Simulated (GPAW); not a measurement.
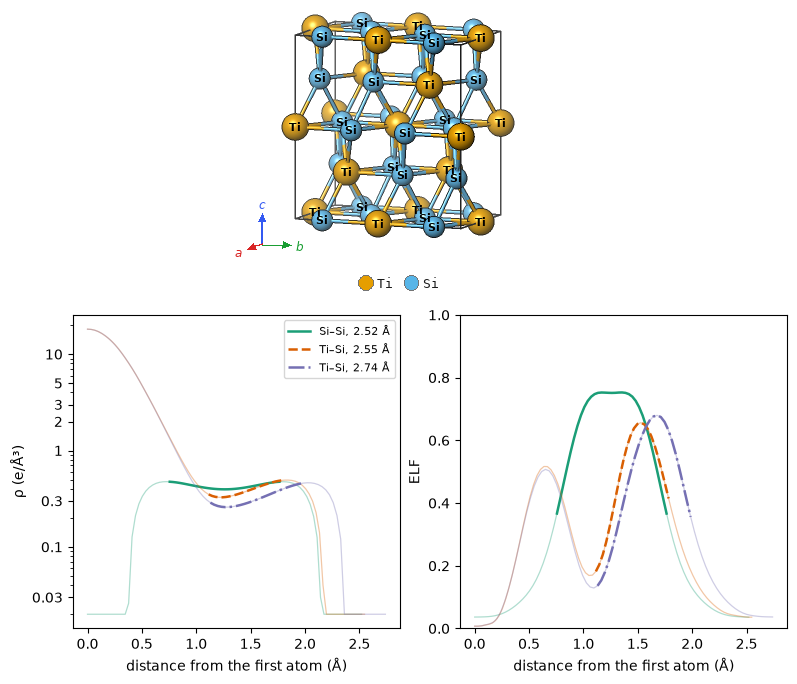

Figure. TiSi₂. Valence electron density and ELF along straight lines between neighbouring atoms. Thin, pale parts lie inside the atomic spheres. The structure is drawn too.

Space group Fddd; a structure from a database of computed crystals, not necessarily the ambient phase; computed pressure about −5 GPa in this cell.

All numbers below come from GPAW, Kohn-Sham DFT of a periodic cell, LDA, GPAW PAW data sets (gpaw-data 1.2.1).

Core electrons are frozen (PAW), and the valence fields are smoothed inside the atomic spheres.

```
Ti Si
1.0
     4.77902    0.00000    0.00000
     0.00000    8.23503    0.00000
     0.00000    0.00000    8.52580
Ti Si
8 16
Cartesian
  3.5843 2.0588 2.1314
  1.1948 6.1763 2.1314
  1.1948 2.0588 6.3943
  3.5843 6.1763 6.3943
  2.3895 0.0000 0.0000
  0.0000 4.1175 0.0000
  0.0000 0.0000 4.2629
  2.3895 4.1175 4.2629
  1.1948 0.7200 2.1314
  3.5843 4.8375 2.1314
  3.5843 0.7200 6.3943
  1.1948 4.8375 6.3943
  0.0000 1.3388 0.0000
  2.3895 5.4563 0.0000
  2.3895 1.3388 4.2629
  0.0000 5.4563 4.2629
  1.1948 3.3975 2.1314
  3.5843 7.5150 2.1314
  3.5843 3.3975 6.3943
  1.1948 7.5150 6.3943
  2.3895 2.7787 0.0000
  0.0000 6.8963 0.0000
  0.0000 2.7787 4.2629
  2.3895 6.8963 4.2629
```

Q: What can be read from the curves?

A: Si–Si (2.52 Å): the density is about 0.4 e/Å³ at the midpoint; the ELF peaks at about 0.75 between the atoms.
Ti–Si (2.55 Å): ρ is about 0.33 e/Å³ halfway; the ELF peaks at about 0.65 in the valence shell of Si, 1.0 Å from its nucleus, and is about 0.40 at the midpoint.
Ti–Si (2.74 Å): ρ is about 0.27 e/Å³ halfway; the ELF peaks at about 0.70 in the valence shell of Si, 1.1 Å from its nucleus, and is about 0.40 at the midpoint.

Run time: the GPAW run behind this (6 atoms in its input) needed 34 s of wall time on one thread of Intel Xeon Platinum 8375C (Ice Lake). The host was shared with other jobs.
